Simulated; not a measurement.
# CH6GaOSi radical: single points with varied inputs, part 2 of 2

Gaussian basis; the settings change from run to run.

**7. rPW86-PBE/def2-TZVPD**

This run has multiplicity 4, restricted open-shell orbitals, atoms shaken by 0.15 Å.

The input, in.yaml:

```yaml
crystal:
  periodic: [false, false, false]
  atoms:
    - {symbol: C, position_ang: [0.536636, 2.394190, 0.201591]}
    - {symbol: Ga, position_ang: [-0.209889, 0.449990, 1.155911]}
    - {symbol: O, position_ang: [-0.074411, -1.045440, -0.262840]}
    - {symbol: Si, position_ang: [-0.200680, -2.066920, -0.530925]}
    - {symbol: H, position_ang: [0.344087, 3.288013, 1.071590]}
    - {symbol: H, position_ang: [-0.277131, 2.487536, -0.651660]}
    - {symbol: H, position_ang: [1.605267, 2.004665, -0.057571]}
    - {symbol: H, position_ang: [-0.928941, -2.653535, 0.997613]}
    - {symbol: H, position_ang: [-1.281329, -2.554072, -1.644298]}
    - {symbol: H, position_ang: [0.877044, -3.142882, -1.052243]}
basis:
  gaussian: {orbitals: def2-TZVPD}
magnetization: {spin_polarized: false, initial_magnetization: 3}
hamiltonian: {xc: {name: rPW86-PBE}}
output: {forces: true}
```

Started as:

```
dft run in.yaml --threads 4 --pin off --events-out ev --progress --plain --max-ram 10444MiB
```

Log, shortened:

```text
Functional definition: rPW86-PBE
  name "rPW86-PBE"
  cite "Murray, Lee & Langreth, J. Chem. Theory Comput. 5, 2754 (2009) doi:10.1021/ct900365q"
  cite "Perdew, Burke & Ernzerhof, Phys. Rev. Lett. 77, 3865 (1996) doi:10.1103/PhysRevLett.77.3865"
  parent pbe
[...]
1315 factors; their error is unknown
[...]
mean field -63452.81356290 eV, -2331.8478885746 hartree, gradient 2.5e-6 eV, S^2 3.750000; 16 other end points of the search recorded, 0 dependent functions left out
[...]
reference -63452.81371674 eV, -2331.8478942282 hartree; 34, 31 occupied and 194, 197 virtual orbitals, 1315 factors
Total energy: -63452.81371674 eV, -2331.8478942282 hartree
Atom 0 at     0.536636     2.394190     0.201591 Å, force    -0.983566     1.287865     0.354501 eV/Å
Atom 1 at    -0.209889     0.449990     1.155911 Å, force     0.030572     0.690496     0.243400 eV/Å
Atom 2 at    -0.074411    -1.045440    -0.262840 Å, force    13.271939   104.325326    27.492660 eV/Å
Atom 3 at    -0.200680    -2.066920    -0.530925 Å, force   -12.865512  -105.919592   -28.788099 eV/Å
Atom 4 at     0.344087     3.288013     1.071590 Å, force     0.916532    -2.633770    -2.394086 eV/Å
Atom 5 at    -0.277131     2.487536    -0.651660 Å, force     1.936001    -0.153956     1.523070 eV/Å
Atom 6 at     1.605267     2.004665    -0.057571 Å, force    -1.910395     1.164549     0.445567 eV/Å
Atom 7 at    -0.928941    -2.653535     0.997613 Å, force     0.061763    -0.170511    -0.783218 eV/Å
Atom 8 at    -1.281329    -2.554072    -1.644298 Å, force     0.039816     0.355435     1.024059 eV/Å
Atom 9 at     0.877044    -3.142882    -1.052243 Å, force    -0.497149     1.054158     0.882148 eV/Å
Dipole moment:     0.066850    -0.014081    -0.285208 e Å
```

Wall time 43 s (4 threads of AMD EPYC 7B13, shared host); peak memory 0.93 GiB.

Largest force 110.514 eV/Å, dipole 1.41 D.

**8. wB97X/def2-mTZVPP**

This run has multiplicity 4, coordinates scaled by 0.92.

The input, in.yaml:

```yaml
crystal:
  periodic: [false, false, false]
  atoms:
    - {symbol: C, position_ang: [0.361222, 2.233724, 0.268192]}
    - {symbol: Ga, position_ang: [-0.135840, 0.606877, 0.972170]}
    - {symbol: O, position_ang: [-0.080746, -0.613896, -0.150579]}
    - {symbol: Si, position_ang: [-0.319074, -2.083059, -0.319890]}
    - {symbol: H, position_ang: [0.309275, 2.966844, 0.947540]}
    - {symbol: H, position_ang: [-0.253165, 2.425372, -0.503365]}
    - {symbol: H, position_ang: [1.301695, 2.137217, -0.072068]}
    - {symbol: H, position_ang: [-0.717371, -2.672381, 0.853918]}
    - {symbol: H, position_ang: [-1.294520, -2.298767, -1.256821]}
    - {symbol: H, position_ang: [0.828524, -2.701941, -0.739088]}
basis:
  gaussian: {orbitals: def2-mTZVPP}
magnetization: {spin_polarized: true, initial_magnetization: 3}
hamiltonian: {xc: {name: wB97X}}
```

Launched as before.

Log, shortened:

```text
Functional definition: wB97X
  name "wB97X"
  cite "Chai & Head-Gordon, J. Chem. Phys. 128, 084106 (2008) doi:10.1063/1.2834918"
  cite "Becke, J. Chem. Phys. 107, 8554 (1997) doi:10.1063/1.475007"
[...]
  # The coefficients of nought are those of the uniform gas.
[...]
      + exact_x_lr(omega)
[...]
      + integral(e_c_pw_opposite_spin*poly(b97_u_opposite, 1, cos1, cos2, cos3, cos4))
1255 factors; integrals over basis functions are off by at most 1.3e-3 eV
350 factors; integrals over basis functions are off by at most 4.3e-6 eV
[...]
mean field -63431.21498873 eV, -2331.0541556141 hartree, gradient 1.7e-5 eV, S^2 3.754839; 4 other end points of the search recorded, 0 dependent functions left out
reference -63431.21496704 eV, -2331.0541548169 hartree; 34, 31 occupied and 102, 105 virtual orbitals, 1255 factors
Total energy: -63431.21496704 eV, -2331.0541548169 hartree
```

Run time: 15 s. Hardware: 4 threads of AMD EPYC 7B13, shared host; peak memory 0.64 GiB.

⟨S²⟩ 3.755.

**9. BLYP/cc-pVTZ**

Set apart from the defaults: atoms shaken by 0.03 Å, D3(BJ) dispersion.

The input, in.yaml:

```yaml
crystal:
  periodic: [false, false, false]
  atoms:
    - {symbol: C, position_ang: [0.380795, 2.390820, 0.311519]}
    - {symbol: Ga, position_ang: [-0.154801, 0.658341, 1.044029]}
    - {symbol: O, position_ang: [-0.073222, -0.641838, -0.161867]}
    - {symbol: Si, position_ang: [-0.333646, -2.219192, -0.344947]}
    - {symbol: H, position_ang: [0.357338, 3.242951, 1.036924]}
    - {symbol: H, position_ang: [-0.315117, 2.618473, -0.585936]}
    - {symbol: H, position_ang: [1.425474, 2.283634, 0.011264]}
    - {symbol: H, position_ang: [-0.740874, -2.888426, 0.951330]}
    - {symbol: H, position_ang: [-1.423374, -2.471381, -1.404722]}
    - {symbol: H, position_ang: [0.908381, -2.934715, -0.831684]}
basis:
  gaussian: {orbitals: cc-pVTZ}
magnetization: {spin_polarized: true, initial_magnetization: 1}
hamiltonian: {xc: {name: BLYP}, dispersion: d3bj}
output: {forces: true}
```

Same command.

Log, shortened:

```text
Functional definition: BLYP
  name "BLYP"
  cite "Becke, Phys. Rev. A 38, 3098 (1988) doi:10.1103/PhysRevA.38.3098"
  cite "Lee, Yang & Parr, Phys. Rev. B 37, 785 (1988) doi:10.1103/PhysRevB.37.785"
[...]
1329 factors; their error is unknown
[...]
mean field -63441.50644720 eV, -2331.4323597372 hartree, gradient 2.5e-5 eV, S^2 0.751764; 0 other end points of the search recorded, 0 dependent functions left out
[...]
reference -63441.50683679 eV, -2331.4323740543 hartree; 33, 32 occupied and 188, 189 virtual orbitals, 1329 factors
Total energy: -63441.91183087 eV, -2331.4472573121 hartree
Atom 0 at     0.380795     2.390820     0.311519 Å, force    -0.618227     1.921905    -0.805998 eV/Å
Atom 1 at    -0.154801     0.658341     1.044029 Å, force    -0.387853     0.170192     1.422544 eV/Å
Atom 2 at    -0.073222    -0.641838    -0.161867 Å, force     0.310326     0.532780    -0.706781 eV/Å
Atom 3 at    -0.333646    -2.219192    -0.344947 Å, force    -0.506899    -2.135647    -0.627139 eV/Å
Atom 4 at     0.357338     3.242951     1.036924 Å, force    -0.245558    -0.638873    -0.437484 eV/Å
Atom 5 at    -0.315117     2.618473    -0.585936 Å, force     1.129401    -0.286760     1.166602 eV/Å
Atom 6 at     1.425474     2.283634     0.011264 Å, force     0.076123    -0.074722    -0.393273 eV/Å
Atom 7 at    -0.740874    -2.888426     0.951330 Å, force     0.008772     0.155939    -0.243984 eV/Å
Atom 8 at    -1.423374    -2.471381    -1.404722 Å, force     0.426360     0.141031     0.522020 eV/Å
Atom 9 at     0.908381    -2.934715    -0.831684 Å, force    -0.192445     0.214155     0.103492 eV/Å
Dipole moment:     0.050851     0.418852     0.146428 e Å
```

Run time: 2.8 s. Hardware: 4 threads of AMD EPYC 7B13, shared host; peak memory 0.34 GiB.

Largest force 2.283 eV/Å, dipole 2.15 D, ⟨S²⟩ 0.752.

**10. B2GP-PLYP/pcseg-2**

Options: relativity set to none, high accuracy, the search for lower states set to full.

The input, in.yaml:

```yaml
crystal:
  periodic: [false, false, false]
  atoms:
    - {symbol: C, position_ang: [0.392633, 2.427961, 0.291513]}
    - {symbol: Ga, position_ang: [-0.147652, 0.659648, 1.056707]}
    - {symbol: O, position_ang: [-0.087768, -0.667278, -0.163673]}
    - {symbol: Si, position_ang: [-0.346819, -2.264194, -0.347706]}
    - {symbol: H, position_ang: [0.336169, 3.224830, 1.029935]}
    - {symbol: H, position_ang: [-0.275179, 2.636273, -0.547135]}
    - {symbol: H, position_ang: [1.414886, 2.323062, -0.078334]}
    - {symbol: H, position_ang: [-0.779751, -2.904762, 0.928171]}
    - {symbol: H, position_ang: [-1.407087, -2.498659, -1.366110]}
    - {symbol: H, position_ang: [0.900569, -2.936892, -0.803356]}
basis:
  gaussian: {orbitals: pcseg-2}
magnetization: {spin_polarized: true, initial_magnetization: 1}
hamiltonian: {xc: {name: B2GP-PLYP}, pseudopotentials: {relativity: none}}
accuracy: high
scf: {lower_state_search: full}
```

The command is unchanged.

Log, shortened:

```text
Functional definition: B2GP-PLYP
  name "B2GP-PLYP"
  cite "Karton, Tarnopolsky, Lamère, Schatz & Martin, J. Phys. Chem. A 112, 12868 (2008) doi:10.1021/jp801805p"
  cite "Becke, Phys. Rev. A 38, 3098 (1988) doi:10.1103/PhysRevA.38.3098"
  cite "Lee, Yang & Parr, Phys. Rev. B 37, 785 (1988) doi:10.1103/PhysRevB.37.785"
[...]
3975 factors; integrals over basis functions are off by at most 2.6e-8 eV
[...]
mean field -63411.29377884 eV, -2330.3220646537 hartree, gradient 1.9e-8 eV, S^2 0.758750; 2 other end points of the search recorded, 0 dependent functions left out
16 core orbitals not correlated: weight in the atoms' cores, before any rotation towards them, 1.000 or more for the frozen orbitals, at most 0.000 for the correlated occupied ones
reference -63411.29380224 eV, -2330.3220655137 hartree; 17, 16 occupied and 188, 189 virtual orbitals, 3975 factors
second order -21.11476271 eV of doubles, -0.00000000 eV of singles
Total energy: -63418.89511681 eV, -2330.6014086719 hartree
```

Wall time 32 s (4 threads of AMD EPYC 7B13, shared host); peak memory 1.7 GiB.

⟨S²⟩ 0.759.

**11. All runs side by side**

```tsv
level	charge	multiplicity	geometry	functions	energy (eV)	time
PBE/def2-mTZVP	1	1	shaken	119	-63411.305	2.8 s
RPBE/def2-SVPD	0	2	relaxed	153	-63424.577	4.8 s
r2SCAN50/aug-cc-pVTZ	0	2	relaxed	339	-63436.114	38 s
revPBE0/def2-TZVP	0	2	shaken, point charge	183	-63433.451	3.6 s
wPBEh/cc-pVDZ	1	1	shaken	103	-63416.228	0.8 s
rPW86-PBE/def2-TZVPD	0	4	shaken	228	-63452.814	43 s
wB97X/def2-mTZVPP	0	4	scaled	136	-63431.215	15 s
BLYP/cc-pVTZ	0	2	shaken	221	-63441.912	2.8 s
B2GP-PLYP/pcseg-2	0	2	relaxed	221	-63418.895	32 s
```

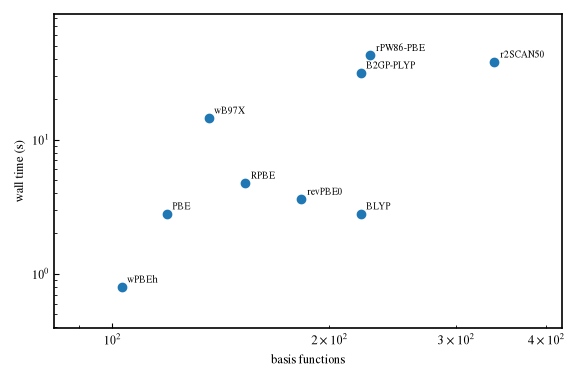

Wall time against the number of basis functions (shared host).

**12. Summary of results**

The summary covers parts 1 to 2.

| quantity | value |
| --- | --- |
| runs | 9 |
| quickest | wPBEh/cc-pVDZ, 0.8 s |
| slowest | rPW86-PBE/def2-TZVPD, 43 s |
| spread of total energies, same state and geometry | 17.2 eV |
| dipole, same state and geometry | 1.95 to 2.06 D |

In words: rPW86-PBE/def2-TZVPD took 53 times as long as wPBEh/cc-pVDZ. The jobs differ in tasks and options as well as level. Total energies at one charge and spin differ by 17 eV between levels, so only differences within one level mean anything. At the PBE0-D4/def2-TZVP geometry and in the same state, runs without warnings or point charges leave forces up to 1.45 eV/Å (RPBE/def2-SVPD), against 2.3 eV/Å where the atoms were moved.
